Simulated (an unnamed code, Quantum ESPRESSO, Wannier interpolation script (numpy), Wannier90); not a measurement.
# NaBi: intrinsic spin Hall effect, part 2 of 2

How well does NaBi turn a charge current into a spin current?

Quantum ESPRESSO and Wannier90; PBE, plane waves, spinors with spin–orbit coupling; Wannier interpolation.

So far. Step 2 (SCF on spinors): The run, held to time reversal, converged; its Fermi energy lies at 7.87 eV on this program's zero.

## Step 7: Check of the interpolation

Level of this step: PBE plane-wave DFT on spinors with spin-orbit coupling, PseudoDojo norm-conserving fully relativistic potentials; Wannier interpolation (Wannier90).

Before any sum the model is held against the path.

Input file w.win:

```
(the same file with)
geninterp = true
```

Command:

```
OMP_NUM_THREADS=1 postw90.x w > geninterp.out
```

The program printed:

```text
[excerpt: banners, tables of k-points and intermediate centres left out]
                                    SYSTEM
                                    ------
                              Lattice Vectors (Ang)
                    a_1     3.405204   0.000000   0.000000
                    a_2     0.000000   3.405204   0.000000
                    a_3     0.000000   0.000000   4.867139
                   Unit Cell Volume:      56.43648  (Ang^3)
                        Reciprocal-Space Vectors (Ang^-1)
                    b_1     1.845172   0.000000   0.000000
                    b_2     0.000000   1.845172   0.000000
                    b_3     0.000000   0.000000   1.290940
 *----------------------------------------------------------------------------*
 |   Site       Fractional Coordinate          Cartesian Coordinate (Ang)     |
 +----------------------------------------------------------------------------+
 | na   1   0.50000   0.50000   0.50000   |    1.70260   1.70260   2.43357    |
 | bi   1   0.00000   0.00000   0.00000   |    0.00000   0.00000   0.00000    |
 *----------------------------------------------------------------------------*
 *-------------------------------- POSTW90 -----------------------------------*
 |  Number of Wannier Functions               :                16             |
 |  Number of electrons per state             :                 1             |
 |  Scissor shift applied to conduction bands :             0.000             |
 |  Number of valence bands                   :       not defined             |
 |  Fermi energy (eV)                         :             0.000             |
 |  Output verbosity (1=low, 5=high)          :                 1             |
 |  Timing Level (1=low, 5=high)              :                 1             |
[... cut ...]
 *----------------------------------------------------------------------------*
 *----------------------------------------------------------------------------*
 *------------------------Generic Band Interpolation--------------------------*
 |  Compute Properties at given k-points      :                 T             |
 |  Calculate band gradients                  :                 F             |
 |  Write data into a single file             :                 T             |
 *----------------------------------------------------------------------------*
 *---------------------------------- K-MESH ----------------------------------*
 +----------------------------------------------------------------------------+
 |                    Distance to Nearest-Neighbour Shells                    |
 |                    ------------------------------------                    |
 |          Shell             Distance (Ang^-1)          Multiplicity         |
 |          -----             -----------------          ------------         |
 +----------------------------------------------------------------------------+
 | The b-vectors are chosen automatically                                     |
 | The following shells are used:                       1,  2                 |
 +----------------------------------------------------------------------------+
 |                        Shell   # Nearest-Neighbours                        |
 |                        -----   --------------------                        |
 |                          1               2                                 |
 |                          2               4                                 |
 +----------------------------------------------------------------------------+
 | Completeness relation is fully satisfied [Eq. (B1), PRB 56, 12847 (1997)]  |
 +----------------------------------------------------------------------------+
 |                  b_k Vectors (Ang^-1) and Weights (Ang^2)                  |
 |                  ----------------------------------------                  |
 |            No.         b_k(x)      b_k(y)      b_k(z)        w_b           |
 |            ---        --------------------------------     --------        |
 +----------------------------------------------------------------------------+
 |                           b_k Directions (Ang^-1)                          |
 |                           -----------------------                          |
 |            No.           x           y           z                         |
 |            ---        --------------------------------                     |
 +----------------------------------------------------------------------------+
 Reading restart information from file w.chk :
 written on   at 22:07:09 ... done
 *---------------------------------------------------------------------------*
 |                      Generic Band Interpolation routines                  |
 *---------------------------------------------------------------------------*
 |                                All done.                                  |
 *---------------------------------------------------------------------------*
 *===========================================================================*
 *===========================================================================*
 All done: postw90 exiting
```

Wannier model against the run's bands. The electronic bands at the labelled points (eV, zero at the Fermi level; # counts the bands kept):

| point | #1 | #2 | #3 | #4 | #5 | #6 | #7 | #8 |
| --- | --- | --- | --- | --- | --- | --- | --- | --- |
| Γ | -2.29 | -2.29 | 0.39 | 0.39 | 2.08 | 2.08 | 3.74 | 3.74 |
| X | -4.49 | -4.49 | -0.47 | -0.47 | 2.97 | 2.97 | 4.57 | 4.57 |
| M | -3.40 | -3.40 | -2.03 | -2.03 | 1.58 | 1.58 | 2.42 | 2.42 |
| Γ | -2.29 | -2.29 | 0.39 | 0.39 | 2.08 | 2.08 | 3.74 | 3.74 |
| Z | -4.42 | -4.42 | 1.82 | 1.82 | 4.31 | 4.31 | 6.47 | 6.47 |
| R | -4.12 | -4.12 | -1.91 | -1.91 | 1.27 | 1.27 | 4.50 | 4.50 |

The same for DFT:

| point | #1 | #2 | #3 | #4 | #5 | #6 | #7 | #8 |
| --- | --- | --- | --- | --- | --- | --- | --- | --- |
| Γ | -2.29 | -2.29 | 0.39 | 0.39 | 2.08 | 2.08 | 3.74 | 3.74 |
| X | -4.49 | -4.49 | -0.47 | -0.47 | 2.97 | 2.97 | 4.19 | 4.19 |
| M | -3.40 | -3.40 | -2.03 | -2.03 | 1.58 | 1.58 | 2.42 | 2.42 |
| Γ | -2.29 | -2.29 | 0.39 | 0.39 | 2.08 | 2.08 | 3.74 | 3.74 |
| Z | -4.36 | -4.36 | 1.90 | 1.90 | 3.97 | 3.97 | 6.20 | 6.20 |
| R | -4.18 | -4.18 | -2.10 | -2.10 | 1.27 | 1.27 | 4.50 | 4.50 |

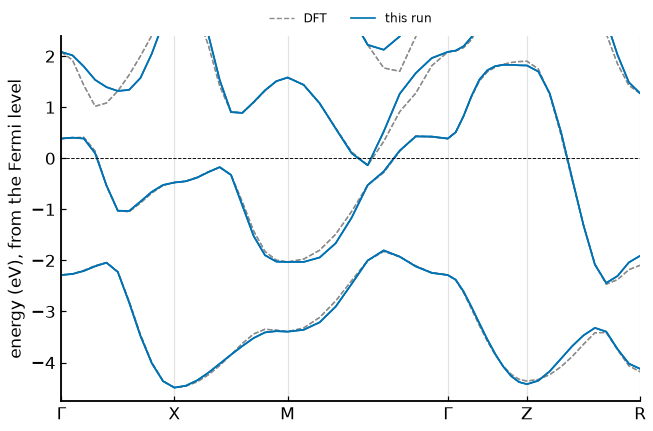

Electronic bands along the path; dashed: DFT.

This step gave:

| Property | Result |
| --- | --- |
| miss along the path near the Fermi energy, r.m.s. | 0.1133 eV |
| miss along the path near the Fermi energy, largest | 0.5152 eV |

## Step 8: Sums over the zone

Now the model is summed over the zone. Several meshes show the convergence; the finer ones use the symmetry of the state to skip equivalent points.

A script takes Wannier90's subspace and gauge as they are, with no iterations of its own, and reads the exact spin matrices. Pairs of states closer than 0.02 eV are damped in the spin and orbital sums (the key broadening serves the optics alone). Meshes are rounded to multiples of the Wannier mesh, and the results are averaged over the point group, which imposes its zeros and equalities. The key l_leaves_out drops the listed p shells from the orbital operator. 

Input file berry.in:

```
seed = w
model = wannier90
reduce_mesh = true
fermi_energy = 7.87093
temperature = 100
threads = 2
electrons = 6
meshes = 28 28 21  60 60 45  92 92 69
outer_window = -4.13 25.16
frozen_window = -4.13 10.87
l_leaves_out = 2  # p shells of the metals
broadening = 0.2
```

Command:

```
python berry.py berry.in
```

The program printed:

```text
Wannier interpolation of Berry-phase quantities

 bands 34, functions 16, k-points 48 (4 4 3), neighbours 6
 states in the outer window: 24 to 32; frozen: 6 to 10
 subspace: Omega_I = 28.4167 A^2 [...]; least singular value of the projections 2.33e-01; [...]; share on the trial orbitals 0.9376
 total spread 45.2473 A^2
   n      centre (A)                     spread (A^2)
   1    1.7026    1.7026    2.4336     3.3265
   2    1.7026    1.7026    2.4336     3.3265
   3    1.7026    1.7026    2.4336     3.5733
   4    1.7026    1.7026    2.4336     3.5733
   5    1.7026    1.7026    2.4336     3.6136
   6    1.7026    1.7026    2.4336     3.6136
[...]
sums are averaged over 32 operations of the point group (16 with time reversal)
 Fermi level of the model for 6 electrons at 100 K: 7.8011 eV (-70 meV from the typed one)
 model ready after 2 s

 anomalous Hall conductivity at the Fermi level (S/cm)
   mesh            T = 0: yz          zx          xy    |  T: yz          zx          xy       seconds   points summed
   28   28   21          0.0         0.0         0.0  |         0.0         0.0         0.0       2.9     16464
   60   60   45          0.0         0.0         0.0  |         0.0         0.0         0.0       2.5     13824
   92   92   69          0.0         0.0         0.0  |         0.0         0.0         0.0       8.0     44928
 mesh 28 28 21: spin Hall z:xy x:yz y:zx      87.5     286.9     263.1; orbital     937.5     186.7     766.4; Nernst   0.000   0.000   0.000
 mesh 60 60 45: spin Hall z:xy x:yz y:zx      84.4     286.1     262.1; orbital     942.4     185.6     767.3; Nernst   0.000   0.000   0.000
 mesh 92 92 69: spin Hall z:xy x:yz y:zx      81.7     285.2     262.6; orbital     935.1     184.4     764.0; Nernst   0.000   0.000   0.000
 largest part removed by the averaging on the shifted mesh 28 28 21 (noise of model and mesh): ahc 0, shc 2, ohc 9

 at the Fermi level, T = 100 K: states below 5.998, density of states 0.499 /eV a cell
[...]
plasma energies xx yy zz (eV):    6.438    6.438    2.997
[...]
spin Hall conductivity ((hbar/e) S/cm); rows current, columns field
   x         0.0        0.0        0.0
             0.0        0.0      285.2
             0.0     -262.6        0.0
   y         0.0        0.0     -285.2
             0.0        0.0        0.0
           262.6        0.0        0.0
   z         0.0       81.7        0.0
           -81.7        0.0        0.0
             0.0        0.0        0.0
 orbital (atom-centred) Hall conductivity ((hbar/e) S/cm); rows current, columns field
   x         0.0        0.0        0.0
             0.0        0.0      184.4
             0.0     -764.0        0.0
   y         0.0        0.0     -184.4
             0.0        0.0        0.0
           764.0        0.0        0.0
   z         0.0      935.1        0.0
          -935.1        0.0        0.0
             0.0        0.0        0.0
[...]
done after 15 s
```

The job ended after 15 s (2 threads; peak memory 0.12 GiB; 30 s of CPU time).

The model misses the run's bands near the Fermi energy by more than 50 meV r.m.s. or 400 meV, so its sums are not taken as properties.

Numbers from this step:

```
least singular value of the projections            : 0.2334
miss along the path near the Fermi energy, r.m.s.  : 0.1133 eV
miss along the path near the Fermi energy, largest : 0.5152 eV
```

## Step 9: Spin Hall conductivity by postw90

postw90 gives one component by its own formula, as a check of size and sign.

Input file w.win:

```
(the same file with)
berry = true
berry_task = shc
shc_method = qiao
berry_kmesh = 32 32 24
shc_alpha = 2
shc_beta = 3
shc_gamma = 1
kubo_adpt_smr = false
kubo_smr_fixed_en_width = 0.1
fermi_energy_min = 6.8709
fermi_energy_max = 8.8709
fermi_energy_step = 0.1
```

Command:

```
OMP_NUM_THREADS=1 mpirun -n 2 postw90.x w > shc.out
```

The program printed:

```text
[excerpt: banners, tables of k-points and intermediate centres left out]
                                    SYSTEM
                                    ------
                              Lattice Vectors (Ang)
                    a_1     3.405204   0.000000   0.000000
                    a_2     0.000000   3.405204   0.000000
                    a_3     0.000000   0.000000   4.867139
                   Unit Cell Volume:      56.43648  (Ang^3)
                        Reciprocal-Space Vectors (Ang^-1)
                    b_1     1.845172   0.000000   0.000000
                    b_2     0.000000   1.845172   0.000000
                    b_3     0.000000   0.000000   1.290940
 *----------------------------------------------------------------------------*
 |   Site       Fractional Coordinate          Cartesian Coordinate (Ang)     |
 +----------------------------------------------------------------------------+
 | na   1   0.50000   0.50000   0.50000   |    1.70260   1.70260   2.43357    |
 | bi   1   0.00000   0.00000   0.00000   |    0.00000   0.00000   0.00000    |
 *----------------------------------------------------------------------------*
 *-------------------------------- POSTW90 -----------------------------------*
 |  Number of Wannier Functions               :                16             |
 |  Number of electrons per state             :                 1             |
 |  Scissor shift applied to conduction bands :             0.000             |
 |  Number of valence bands                   :       not defined             |
 |  Fermi energy     :      21 steps from    6.871 to    8.871 eV             |
 |  Output verbosity (1=low, 5=high)          :                 1             |
 |  Timing Level (1=low, 5=high)              :                 1             |
[... cut ...]
 +----------------------------------------------------------------------------+
 | Completeness relation is fully satisfied [Eq. (B1), PRB 56, 12847 (1997)]  |
 +----------------------------------------------------------------------------+
 |                  b_k Vectors (Ang^-1) and Weights (Ang^2)                  |
 |                  ----------------------------------------                  |
 |            No.         b_k(x)      b_k(y)      b_k(z)        w_b           |
 |            ---        --------------------------------     --------        |
 +----------------------------------------------------------------------------+
 |                           b_k Directions (Ang^-1)                          |
 |                           -----------------------                          |
 |            No.           x           y           z                         |
 |            ---        --------------------------------                     |
 +----------------------------------------------------------------------------+
 Reading restart information from file w.chk :
 written on   at 22:07:09 ... done
 Reading overlaps from w.mmn in get_AA_R
 Reading spin matrices from w.spn in get_SS_R : Created
 Reading spin matrices from w.spn in get_SHC_R : Created
 Reading overlaps from w.mmn in get_SHC_R
 Properties calculated in module  b e r r y
   * Spin Hall Conductivity
     Qiao's SHC (Phys.Rev.B 98.214402)
     Fermi energy scan
 Calculation started
   k-points       wall      diff
 Interpolation grid: 32 32 24
 Using fixed smearing
       fixed smearing width    0.100 eV
 Output data files related to Spin Hall conductivity:
   * w-shc-fermiscan.dat
 All done: postw90 exiting
```

T = 0 K, mesh [32, 32, 24]. Table of spin Hall conductivity, x:yz by shift of the Fermi energy, zero at the Fermi energy typed for the model:

| shift of the Fermi energy (eV) | spin Hall conductivity, x:yz ((hbar/e) S/cm) |
| --- | --- |
| -1.000 | 278 |
| -0.900 | 260 |
| -0.800 | 268 |
| -0.700 | 280 |
| -0.600 | 279 |
| -0.500 | 290 |
| -0.400 | 300 |
| -0.300 | 304 |
| -0.200 | 293 |
| -0.100 | 279 |
| 0.000 | 274 |
| 0.100 | 271 |
| 0.200 | 270 |
| 0.300 | 264 |
| 0.400 | 270 |
| 0.500 | 291 |
| 0.600 | 287 |
| 0.700 | 295 |
| 0.800 | 302 |
| 0.900 | 307 |
| 1.000 | 315 |

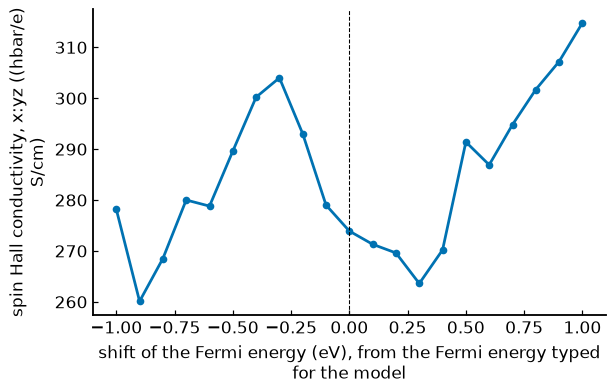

Spin Hall conductivity, x:yz against shift of the Fermi energy.

The scan is centred on the Fermi energy typed for the model. At zero temperature and on this coarse mesh it is a rough check.

## Step 10: Summary of results

| Quantity | Value |
| --- | --- |
| Hall conductivities | none obtained |

In words: No Hall value is taken from this chain: the model missed its limits, as told above.

[Logs and program files are shortened in this print: banners, set-up blocks, solver, clock and traceback lines can be left out without a mark of their own.]

[Logs are printed without paths, hosts, clocks, repeated set-up lines and the standing remarks that a program may print on its own settings, such as how far it seeks lower states.]

[Hosts, paths, dates, database ids (printed as entryN), source tags and the programs' standing remarks are cut or masked in the printed files.]

[Where a cell is said to come from a database of computed structures, the database is the Materials Project.]

[Lattice constants of own cells that a recipe calls measured were typed without a cited source.]

[This study's Quantum ESPRESSO runs used version 7.5.]
